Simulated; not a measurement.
# A vacancy of Si at several sites of glassy 66SiO2-6Al2O3-14Na2O-14Li2O (mol %) (109 atoms)

Aim: make a vacancy of Si at several sites of glassy 66SiO2-6Al2O3-14Na2O-14Li2O (mol %) (109 atoms), relax each, and compare their energies.

Method: Kohn-Sham DFT, PBEsol, PAW (set soft_2), plane waves.

## 1. Starting point

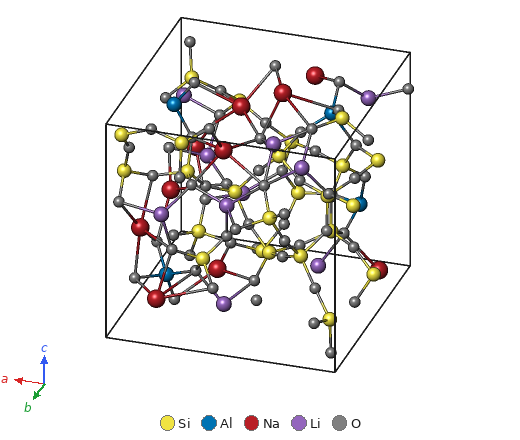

Start, viewed from a free direction; silicon yellow, aluminium blue, sodium red, lithium purple, oxygen grey. Bonds to atoms that aren't drawn are left out. Some periodic images of atoms are drawn too.

The cell holds 109 atoms: 23 Si, 4 Al, 10 Na, 10 Li and 62 O. Cell: a = 11.072 Å, b = 11.072 Å, c = 11.072 Å, α = 90.0°, β = 90.0°, γ = 90.0°. 109 atoms (23 Si, 4 Al, 10 Na, 10 Li, 62 O) placed at random at 2.41 g/cm³, melted at 4000 K for 10 ps at fixed volume with the Morse and Coulomb pair potential with partial charges (Pedone, Malavasi, Menziani, Cormack and Segre, J. Phys. Chem. B 110, 11780 (2006)). Quenched from 4000 K to 300 K at 50 K/ps and fixed volume, held 10 ps at zero pressure, then minimised at fixed cell.

What the set-up can't give: The quench rate of 50 K/ps is orders of magnitude faster than experiment, which tends to freeze in extra defects. The starting topology of bonds comes from the classical model, and needn't be the one that DFT or experiment would give. Only the Γ point is sampled, in a cell whose shortest periodic width is 11 Å.

## 2. Single point at the start

A single point comes first, to see the forces before anything moves.

Input file input.yaml:

```yaml
crystal:
  lattice:
    - [11.07229, 0.0, 0.0]
    - [0.0, 11.07229, 0.0]
    - [0.0, 0.0, 11.07229]
  atoms:
    - { symbol: Si, position: [0.00692, 0.46353, 0.19083] }
    - { symbol: Si, position: [0.23316, 0.33918, 0.29396] }
    - { symbol: Si, position: [0.58648, 0.17954, 0.06398] }
    - { symbol: Si, position: [0.62103, 0.43747, 0.46382] }
    - { symbol: Si, position: [0.24532, 0.7092, 0.36003] }
    - { symbol: Si, position: [0.96716, 0.89121, 0.90077] }
    - { symbol: Si, position: [0.33263, 0.85661, 0.59728] }
    - { symbol: Si, position: [0.69034, 0.93677, 0.93033] }
    - { symbol: Si, position: [0.4814, 0.02213, 0.27522] }
    - { symbol: Si, position: [0.86671, 0.2639, 0.87209] }
    - { symbol: Si, position: [0.76772, 0.62284, 0.62773] }
    - { symbol: Si, position: [0.23136, 0.19106, 0.52666] }
    - { symbol: Si, position: [0.49025, 0.08141, 0.54193] }
    - { symbol: Si, position: [0.17514, 0.56386, 0.58082] }
    - { symbol: Si, position: [0.44208, 0.5268, 0.25357] }
    - { symbol: Si, position: [0.71452, 0.09246, 0.70273] }
    - { symbol: Si, position: [0.07239, 0.84815, 0.16106] }
    - { symbol: Si, position: [0.64324, 0.79784, 0.32605] }
    - { symbol: Si, position: [0.42315, 0.45206, 0.6717] }
    - { symbol: Si, position: [0.00218, 0.75064, 0.65693] }
    - { symbol: Si, position: [0.12664, 0.51768, 0.9305] }
    - { symbol: Si, position: [0.03527, 0.32065, 0.64917] }
    - { symbol: Si, position: [0.84785, 0.22919, 0.13761] }
    - { symbol: Al, position: [0.19795, 0.06458, 0.28918] }
    - { symbol: Al, position: [0.842, 0.6784, 0.16078] }
    - { symbol: Al, position: [0.85226, 0.54292, 0.88857] }
    - { symbol: Al, position: [0.25203, 0.27232, 0.81009] }
    - { symbol: Na, position: [0.61363, 0.37765, 0.83496] }
    - { symbol: Na, position: [0.0987, 0.11402, 0.02036] }
    - { symbol: Na, position: [0.93655, 0.73689, 0.39458] }
    - { symbol: Na, position: [0.933, 0.00892, 0.41082] }
    - { symbol: Na, position: [0.40555, 0.45647, 0.97188] }
    - { symbol: Na, position: [0.8988, 0.44612, 0.43238] }
    - { symbol: Na, position: [0.58315, 0.7063, 0.79929] }
    - { symbol: Na, position: [0.41062, 0.01305, 0.83128] }
    - { symbol: Na, position: [0.79724, 0.94819, 0.18912] }
    - { symbol: Na, position: [0.68691, 0.47052, 0.10908] }
    - { symbol: Li, position: [0.79537, 0.8875, 0.55444] }
    - { symbol: Li, position: [0.54484, 0.779, 0.58284] }
    - { symbol: Li, position: [0.81804, 0.2028, 0.48388] }
    - { symbol: Li, position: [0.16654, 0.04552, 0.78162] }
    - { symbol: Li, position: [0.982, 0.01742, 0.6477] }
    - { symbol: Li, position: [0.22647, 0.75216, 0.79697] }
    - { symbol: Li, position: [0.33462, 0.20365, 0.04764] }
    - { symbol: Li, position: [0.67026, 0.18657, 0.32409] }
    - { symbol: Li, position: [0.58262, 0.70353, 0.07705] }
    - { symbol: Li, position: [0.38184, 0.65619, 0.83572] }
    - { symbol: O, position: [0.31007, 0.52295, 0.60945] }
    - { symbol: O, position: [0.24138, 0.93691, 0.67129] }
    - { symbol: O, position: [0.00484, 0.54167, 0.85917] }
    - { symbol: O, position: [0.76755, 0.56346, 0.75861] }
    - { symbol: O, position: [0.34787, 0.4091, 0.24377] }
    - { symbol: O, position: [0.24562, 0.30648, 0.4359] }
    - { symbol: O, position: [0.70054, 0.25306, 0.12008] }
    - { symbol: O, position: [0.49797, 0.55437, 0.12654] }
    - { symbol: O, position: [0.81074, 0.0618, 0.60482] }
    - { symbol: O, position: [0.1855, 0.38741, 0.89287] }
    - { symbol: O, position: [0.60378, 0.83145, 0.95859] }
    - { symbol: O, position: [0.83235, 0.90817, 0.95808] }
    - { symbol: O, position: [0.91867, 0.34922, 0.16829] }
    - { symbol: O, position: [0.48208, 0.52482, 0.77984] }
    - { symbol: O, position: [0.45319, 0.94238, 0.56746] }
    - { symbol: O, position: [0.28592, 0.79983, 0.46927] }
    - { symbol: O, position: [0.89727, 0.19498, 0.00025] }
    - { symbol: O, position: [0.70224, 0.71486, 0.21966] }
    - { symbol: O, position: [0.00415, 0.012, 0.83455] }
    - { symbol: O, position: [0.13197, 0.683, 0.65717] }
    - { symbol: O, position: [0.56403, 0.90684, 0.25583] }
    - { symbol: O, position: [0.75664, 0.86412, 0.38416] }
    - { symbol: O, position: [0.38688, 0.76443, 0.69414] }
    - { symbol: O, position: [0.52268, 0.41997, 0.5713] }
    - { symbol: O, position: [0.22715, 0.61585, 0.91173] }
    - { symbol: O, position: [0.96683, 0.79266, 0.79234] }
    - { symbol: O, position: [0.54632, 0.48046, 0.346] }
    - { symbol: O, position: [0.1632, 0.61209, 0.44289] }
    - { symbol: O, position: [0.3646, 0.14865, 0.55268] }
    - { symbol: O, position: [0.9108, 0.64968, 0.5984] }
    - { symbol: O, position: [0.70802, 0.74999, 0.63771] }
    [... 25 atom lines left out ...]
    - { symbol: O, position: [0.53093, 0.08566, 0.4017] }
    - { symbol: O, position: [0.06387, 0.85847, 0.01082] }
    - { symbol: O, position: [0.16464, 0.09725, 0.44008] }
    - { symbol: O, position: [0.9595, 0.28394, 0.53933] }
    - { symbol: O, position: [0.91999, 0.56433, 0.24481] }
    - { symbol: O, position: [0.55973, 0.73459, 0.4154] }
kpoints:
  mp_grid: { grid: [1, 1, 1] }
hamiltonian:
  xc: pbesol
scf:
  occupations: { method: gaussian, width: 0.025 }
output:
  forces: true
```

Started as:

```sh
$ dft run input.yaml --threads 4 --pin off --max-ram 8192MiB --backend cpu --events-out ev --progress --plain --runs-dir out
```

Numbers of over 12 decimals in the logs are rounded to 6 here.

Output:

```text
[...]
Pseudopotentials: kind: paw
Pseudopotential: Si, paw, valence charge 4, recommended cutoff 420 eV (normal), Si.paw
Pseudopotential: Al, paw, valence charge 3, recommended cutoff 420 eV (normal), Al.paw
Pseudopotential: Na, paw, valence charge 9, recommended cutoff 420 eV (normal), Na.paw
Pseudopotential: Li, paw, valence charge 3, recommended cutoff 420 eV (normal), Li.paw
Pseudopotential: O, paw, valence charge 6, recommended cutoff 420 eV (normal), O.paw
[... 3 lines on functional and potentials left out ...]
Crystal: 109 atoms, lattice volume = 1357.414 Å³
Basis set: ecut = 420 eV, 26745 PW (Γ), exchange–correlation on 150×150×150 points (8 copies of the dense FFT grid, shifted against one another)
Bands: 407, of which v1, the nominal top of the filled ones, is band 298 counted from 1 (297 counted from 0)
Symmetry: 1 space group operations
Space group: P1 (ITA 1), of the structure as read, at distance tolerance 1.1e-4 Å
k-points: 1
[... 15 lines on functional and potentials left out ...]
Initial density: superposition of atomic densities (neutral atoms: chi_scale 0, normalization atom), corrected by the library's trained network
Initial wavefunctions: pseudopotential atomic-orbital guess
[...]
SCF iter   1: F=—  HF=-68070.368610 eV  |F-HF|=—  |Δ(HF+E_count)|=         —  Δρ=1.13e-2  dr2=1.40e0  ethr=1.77e-3  ⟨swp⟩=5.0  Hψ=1702  notcnv=0  defer=99
preconditioner: auto → Resta (q_TF=auto, 2.379 Å⁻¹)  ε∞=2.9  [insulator: Δε(μ)=2.539 eV  Ē_g=17.251 eV  σ=0.025 eV  W_gap=1.00  n_scr=304 (ndim 8)  ℏωp=23.8 eV  f_vac=0.122  D(μ)=0.00/eV (n_scr^D=0)  ε∞_Penn≈2.9]
SCF iter   2: F=—  HF=-68069.963734 eV  |F-HF|=—  |Δ(HF+E_count)|=   4.05e-1  Δρ=2.13e-3  dr2=4.09e-2  ethr=2.34e-4  ⟨swp⟩=2.0  Hψ=676  notcnv=0  defer=105
SCF iter   3: F=—  HF=-68069.958839 eV  |F-HF|=—  |Δ(HF+E_count)|=   4.89e-3  Δρ=8.49e-4  dr2=1.19e-2  ethr=6.86e-6  ⟨swp⟩=2.0  Hψ=513  notcnv=0  defer=44
automatic band count: iteration 3 solves 346 bands in place of 407: the levels show a gap, and the empty bands left out lie too high to hold charge; the band table lists the bands solved (type scf.n_extra_bands for more)
SCF iter   4: F=—  HF=-68069.959297 eV  |F-HF|=—  |Δ(HF+E_count)|=   4.59e-4  Δρ=5.89e-4  dr2=4.53e-3  ethr=2.00e-6  ⟨swp⟩=2.0  Hψ=508  notcnv=0  defer=44
SCF iter   5: F=—  HF=-68069.958745 eV  |F-HF|=—  |Δ(HF+E_count)|=   5.52e-4  Δρ=1.06e-4  dr2=2.75e-4  ethr=7.60e-7  ⟨swp⟩=2.0  Hψ=508  notcnv=0  defer=44
[...]
SCF iter   9: F=—  HF=-68069.956607 eV  |F-HF|=—  |Δ(HF+E_count)|=   1.17e-6  Δρ=4.27e-6  dr2=2.33e-7  ethr=1.68e-11  ⟨swp⟩=5.0  Hψ=1149  notcnv=0
SCF iter  10: F=-68069.956607 eV  HF=-68069.956607 eV  |F-HF|=3.86e-8  |Δ(HF+E_count)|=   1.15e-7  Δρ=1.40e-6  dr2=3.21e-8  ethr=1.68e-11  ⟨swp⟩=4.0  Hψ=1131  notcnv=0
SCF 1 converged in 10 iterations: F = -68069.956607 eV  dr2 = 3.21e-8
[...]
SCF converged after 10 iterations
Free energy (F): -68069.956607 eV
Harris-Foulkes:  -68069.956607 eV  (|F-HF|=3.86e-8)
Internal energy: -68069.956607 eV  (E = F + TS)
E sigma→0 (E₀):  -68069.956607 eV
Fermi energy:    5.810693 eV
--- Per-component energies (eV) ---
[...]
Σ components = -68069.956607   (vs F -68069.956607, Δ=0.00e0)
--- Forces (eV/Å), atoms counted from 1 ---
  atom   1  Si     0.92428433    -0.22728863    -2.11664100
  atom   2  Si     0.05627352    -1.14722413     0.51932310
  atom   3  Si     1.65971929    -2.03610676     0.04080051
  atom   4  Si    -0.57305174     0.50841314     0.70969589
[...]
atom 109  O     -1.52320354    -1.19057464     1.51037006
  max |Σ_I F_I| component: 1.54e-4 eV/Å
```

It took 21 s on 4 threads of Arm Neoverse V1, shared host; peak memory 1.8 GiB.

The column dr2 measures how far the density is from self-consistency, as an energy; F and HF (Harris–Foulkes) agree once it is small.

The r.m.s. force at the start is 0.83 eV/Å.

## 3. Relaxation

With the cell held, the atoms are moved downhill towards a nearby minimum.

Input file input.yaml:

```yaml
crystal:
  lattice:
    - [11.07229, 0.0, 0.0]
    - [0.0, 11.07229, 0.0]
    - [0.0, 0.0, 11.07229]
  atoms:
    [... the 109 atom lines of step 2 ...]
kpoints:
  mp_grid: { grid: [1, 1, 1] }
hamiltonian:
  xc: pbesol
scf:
  occupations: { method: gaussian, width: 0.025 }
output:
  forces: true
relax:
  f_tol: 0.05
  max_steps: 120
```

Output:

```text
[...]
Crystal: 109 atoms, lattice volume = 1357.414 Å³
Basis set: ecut = 420 eV, 26745 PW (Γ), exchange–correlation on 150×150×150 points (8 copies of the dense FFT grid, shifted against one another)
Bands: 407, of which v1, the nominal top of the filled ones, is band 298 counted from 1 (297 counted from 0)
Symmetry: 1 space group operations
[...]
k-points: 1
[...]
SCF iter   1: F=—  HF=-68070.368610 eV  |F-HF|=—  |Δ(HF+E_count)|=         —  Δρ=1.13e-2  dr2=1.40e0  ethr=1.77e-3  ⟨swp⟩=5.0  Hψ=1702  notcnv=0  defer=99
[...]
SCF iter   6: F=—  HF=-68069.956590 eV  |F-HF|=—  |Δ(HF+E_count)|=   1.13e-4  Δρ=5.83e-5  dr2=4.41e-5  ethr=4.63e-8  ⟨swp⟩=2.0  Hψ=689  notcnv=0  defer=105
SCF iter   7: F=-68069.956604 eV  HF=-68069.956602 eV  |F-HF|=2.20e-6  |Δ(HF+E_count)|=   1.19e-5  Δρ=2.20e-5  dr2=6.43e-6  ethr=7.40e-9  ⟨swp⟩=4.0  Hψ=999  notcnv=0
SCF 1 converged in 7 iterations: F = -68069.956604 eV  dr2 = 6.43e-6
[...]
relax step   1: F+E_penalty+E_count = -68069.95660428 eV  Δ(F+E_penalty+E_count) = +0.000e0 eV  max|allowed force component| = 2.358e0 eV/Å  Δτ_max = 0.0000 Å  (7 SCF iters, dr2 threshold 6.25e-5 eV, accepted)
[...]
relax step   2: F+E_penalty+E_count = -68072.88965761 eV  Δ(F+E_penalty+E_count) = -2.933e0 eV  max|allowed force component| = 1.676e0 eV/Å  Δτ_max = 0.1943 Å  (6 SCF iters, dr2 threshold 1.00e-4 eV, accepted)
[...]
relax step   3: F+E_penalty+E_count = -68074.67288031 eV  Δ(F+E_penalty+E_count) = -1.783e0 eV  max|allowed force component| = 4.481e-1 eV/Å  Δτ_max = 0.1947 Å  (6 SCF iters, dr2 threshold 1.00e-4 eV, accepted)
relax step   4: F+E_penalty+E_count = -68075.09044646 eV  Δ(F+E_penalty+E_count) = -4.176e-1 eV  max|allowed force component| = 4.525e-1 eV/Å  Δτ_max = 0.2000 Å  (7 SCF iters, dr2 threshold 1.43e-5 eV, accepted)
relax step   5: F+E_penalty+E_count = -68075.28428308 eV  Δ(F+E_penalty+E_count) = -1.938e-1 eV  max|allowed force component| = 2.984e-1 eV/Å  Δτ_max = 0.1618 Å  (7 SCF iters, dr2 threshold 1.46e-5 eV, accepted)
relax step   6: F+E_penalty+E_count = -68075.48366472 eV  Δ(F+E_penalty+E_count) = -1.994e-1 eV  max|allowed force component| = 2.984e-1 eV/Å  Δτ_max = 0.2000 Å  (7 SCF iters, dr2 threshold 3.87e-5 eV, accepted)
relax step   7: F+E_penalty+E_count = -68075.63161235 eV  Δ(F+E_penalty+E_count) = -1.479e-1 eV  max|allowed force component| = 4.048e-1 eV/Å  Δτ_max = 0.1949 Å  (7 SCF iters, dr2 threshold 3.87e-5 eV, accepted)
relax step   8: F+E_penalty+E_count = -68075.70358394 eV  Δ(F+E_penalty+E_count) = -7.197e-2 eV  max|allowed force component| = 3.715e-1 eV/Å  Δτ_max = 0.1315 Å  (6 SCF iters, dr2 threshold 1.00e-4 eV, accepted)
relax step   9: F+E_penalty+E_count = -68075.75825717 eV  Δ(F+E_penalty+E_count) = -5.467e-2 eV  max|allowed force component| = 2.788e-1 eV/Å  Δτ_max = 0.1551 Å  (6 SCF iters, dr2 threshold 1.00e-4 eV, accepted)
relax step  10: F+E_penalty+E_count = -68075.79656595 eV  Δ(F+E_penalty+E_count) = -3.831e-2 eV  max|allowed force component| = 4.864e-1 eV/Å  Δτ_max = 0.2000 Å  (7 SCF iters, dr2 threshold 4.38e-5 eV, accepted)
relax step  11: F+E_penalty+E_count = -68075.84624850 eV  Δ(F+E_penalty+E_count) = -4.968e-2 eV  max|allowed force component| = 1.342e-1 eV/Å  Δτ_max = 0.1046 Å  (6 SCF iters, dr2 threshold 1.00e-4 eV, accepted)
relax step  12: F+E_penalty+E_count = -68075.88663622 eV  Δ(F+E_penalty+E_count) = -4.039e-2 eV  max|allowed force component| = 1.591e-1 eV/Å  Δτ_max = 0.2000 Å  (9 SCF iters, accepted)
relax step  13: F+E_penalty+E_count = -68075.90166705 eV  Δ(F+E_penalty+E_count) = -1.503e-2 eV  max|allowed force component| = 8.347e-2 eV/Å  Δτ_max = 0.0655 Å  (9 SCF iters, accepted)
relax step  14: F+E_penalty+E_count = -68075.90914765 eV  Δ(F+E_penalty+E_count) = -7.481e-3 eV  max|allowed force component| = 5.542e-2 eV/Å  Δτ_max = 0.0714 Å  (8 SCF iters, accepted)
relax step  15: F+E_penalty+E_count = -68075.91308632 eV  Δ(F+E_penalty+E_count) = -3.939e-3 eV  max|allowed force component| = 6.497e-2 eV/Å  Δτ_max = 0.0530 Å  (8 SCF iters, accepted)
[...]
relax step  16: F+E_penalty+E_count = -68075.91604517 eV  Δ(F+E_penalty+E_count) = -2.959e-3 eV  max|allowed force component| = 3.791e-2 eV/Å  Δτ_max = 0.0471 Å  (8 SCF iters, accepted)
SCF converged after 8 iterations
Free energy (F): -68075.916045 eV
[...]
Internal energy: -68075.916045 eV  (E = F + TS)
E sigma→0 (E₀):  -68075.916045 eV
Fermi energy:    5.674510 eV
[...]
Σ components = -68075.916045   (vs F -68075.916045, Δ=0.00e0)
--- Forces (eV/Å), atoms counted from 1 ---
  atom   1  Si    -0.00201633     0.00262417    -0.01612647
  atom   2  Si    -0.00152310    -0.01469612    -0.00172320
  atom   3  Si    -0.01789429    -0.00377791    -0.01194113
  atom   4  Si    -0.00028857     0.00430955     0.00636462
[...]
atom 109  O     -0.00409265    -0.01207236    -0.00126074
  max |Σ_I F_I| component: 1.17e-5 eV/Å
--- Relaxed structure (16 steps of the walk, 16 accepted, 0 SCFs on fresh bases) ---
  F+E_penalty+E_count = -68075.91604517 eV   max|allowed force component| = 3.791e-2 eV/Å
  atoms:
    - { symbol: Si, position: [0.012260, 0.469086, 0.177546] }
    - { symbol: Si, position: [0.239362, 0.340437, 0.277899] }
    - { symbol: Si, position: [0.603577, 0.158797, 0.071553] }
    - { symbol: Si, position: [0.615656, 0.445251, 0.478532] }
[...]
- { symbol: O, position: [0.575163, 0.727237, 0.404366] }
```

Run time: 3.9 min. Hardware: 4 threads; peak memory 1.8 GiB.

The relaxation converged after 16 steps, 5.96 eV below its start, with a largest force component of 0.038 eV/Å.

## 4. Single point at the relaxed geometry

One more single point at the end of the walk gives the fuller output and checks the residual forces.

Input file input.yaml:

```yaml
crystal:
  lattice:
    - [11.07229, 0.0, 0.0]
    - [0.0, 11.07229, 0.0]
    - [0.0, 0.0, 11.07229]
  atoms:
    - { symbol: Si, position: [0.01226, 0.46909, 0.17755] }
    - { symbol: Si, position: [0.23936, 0.34044, 0.2779] }
    - { symbol: Si, position: [0.60358, 0.1588, 0.07155] }
    - { symbol: Si, position: [0.61566, 0.44525, 0.47853] }
    - { symbol: Si, position: [0.2452, 0.7093, 0.37078] }
    - { symbol: Si, position: [0.97429, 0.8803, 0.90742] }
    [... 97 atom lines left out ...]
    - { symbol: O, position: [0.54835, 0.07835, 0.42061] }
    - { symbol: O, position: [0.0822, 0.84158, 0.00886] }
    - { symbol: O, position: [0.16666, 0.10128, 0.42302] }
    - { symbol: O, position: [0.94854, 0.25466, 0.51403] }
    - { symbol: O, position: [0.94318, 0.57648, 0.2506] }
    - { symbol: O, position: [0.57516, 0.72724, 0.40437] }
kpoints:
  mp_grid: { grid: [1, 1, 1] }
hamiltonian:
  xc: pbesol
scf:
  occupations: { method: gaussian, width: 0.025 }
output:
  forces: true
  stress: true
  populations: intrinsic
  dos:
    method: { smearing: { sigma: 0.15 } }
    de: 0.1
    projected: { site_lists: { Al: [Al], Li: [Li], Na: [Na], O: [O], Si: [Si] } }
  eigenvalues: true
  write_density: true
  write_potential: true
  volumetric_format: npy
```

Output:

```text
[...]
Crystal: 109 atoms, lattice volume = 1357.414 Å³
Basis set: ecut = 420 eV, 26745 PW (Γ), exchange–correlation on 150×150×150 points (8 copies of the dense FFT grid, shifted against one another)
Bands: 407, of which v1, the nominal top of the filled ones, is band 298 counted from 1 (297 counted from 0)
Symmetry: 1 space group operations
[...]
k-points: 1
[...]
SCF iter   1: F=—  HF=-68076.333882 eV  |F-HF|=—  |Δ(HF+E_count)|=         —  Δρ=1.14e-2  dr2=1.43e0  ethr=1.77e-3  ⟨swp⟩=6.0  Hψ=1799  notcnv=0  defer=42
[...]
SCF iter  10: F=-68075.916043 eV  HF=-68075.916043 eV  |F-HF|=2.66e-8  |Δ(HF+E_count)|=   7.56e-8  Δρ=1.18e-6  dr2=2.22e-8  ethr=1.68e-11  ⟨swp⟩=9.0  Hψ=2496  notcnv=0
SCF 1 converged in 10 iterations: F = -68075.916043 eV  dr2 = 2.22e-8
[...]
WARN: The input density's exchange-correlation potential varies sharply where the density is thin. Do not read a vacuum level from v_tot or v_xc, or from such a field of the output density. On a cell that repeats whose density bears no net charge and no dipole along the vacuum's axis use v_es (v_loc + v_h of the components); [...]
SCF converged after 10 iterations
Free energy (F): -68075.916043 eV
[...]
Internal energy: -68075.916043 eV  (E = F + TS)
E sigma→0 (E₀):  -68075.916043 eV
Fermi energy:    5.674499 eV
[...]
--- Forces (eV/Å), atoms counted from 1 ---
  atom   1  Si    -0.00224192    -0.00030012    -0.01908953
  atom   2  Si    -0.00069804    -0.01526367    -0.00155946
  atom   3  Si    -0.02132266    -0.00378239    -0.00992788
  atom   4  Si    -0.00325584     0.00429356     0.00683930
  atom   5  Si     0.01301404    -0.00439862     0.02073856
  atom   6  Si     0.01027579    -0.00141078    -0.02014875
  atom   7  Si     0.01288119     0.01174120     0.00859880
  atom   8  Si     0.00393453     0.00017204    -0.00964553
  atom   9  Si    -0.01103256    -0.00561720     0.03093364
  atom  10  Si     0.03780480    -0.00569498    -0.02241191
  atom  11  Si     0.00720181     0.00023712    -0.00078831
  atom  12  Si     0.00607112     0.02018330     0.00780542
  atom  13  Si    -0.00077938     0.03334086    -0.01406467
  atom  14  Si    -0.00365193     0.00533816     0.01306770
[...]
atom 108  O     -0.00195622     0.00476988    -0.00915645
  atom 109  O     -0.00325603    -0.01160844    -0.00178999
  max |Σ_I F_I| component: 4.16e-5 eV/Å
--- Stress (GPa, compression-positive) ---
        0.466131      -0.066051      -0.618833
       -0.066048       1.632648      -0.238597
       -0.618829      -0.238599      -1.155770
  P = ⅓ Tr σ = 0.3143 GPa (3.143 kbar)
--- Band table (eV) ---
[...]
--- intrinsic populations: 109 sites ---
  site symbol       q [e]
     0     Si      2.3240
     1     Si      2.3059
     2     Si      2.3819
[...]
108      O      7.0243
  spilling = -0.000000 (of n_electrons = 596.000000)
```

Elapsed: 40 s, on 4 threads; peak memory 1.8 GiB.

The program notes that the exchange-correlation potential is rough where the density is thin.

Read from the output:

```yaml
free_energy: -68075.9160 eV
free_energy_per_atom: -624.5497 eV/atom
scf_cycles: 10
pressure: 0.3143 GPa
r_m_s_force_component: 0.0102 eV/Å
longest_force: 0.04432 eV/Å
fermi_energy: 5.674 eV
spacing_of_highest_filled_and_lowest_empty_level: 2.966 eV
```

(Continued in part 2 of 2.)

[Logs are printed without paths, hosts, clocks, repeated set-up lines and the standing remarks that a program may print on its own settings, such as how far it seeks lower states.]

[Hosts, paths, dates, database ids (printed as entryN), source tags and the programs' standing remarks are cut or masked in the printed files.]
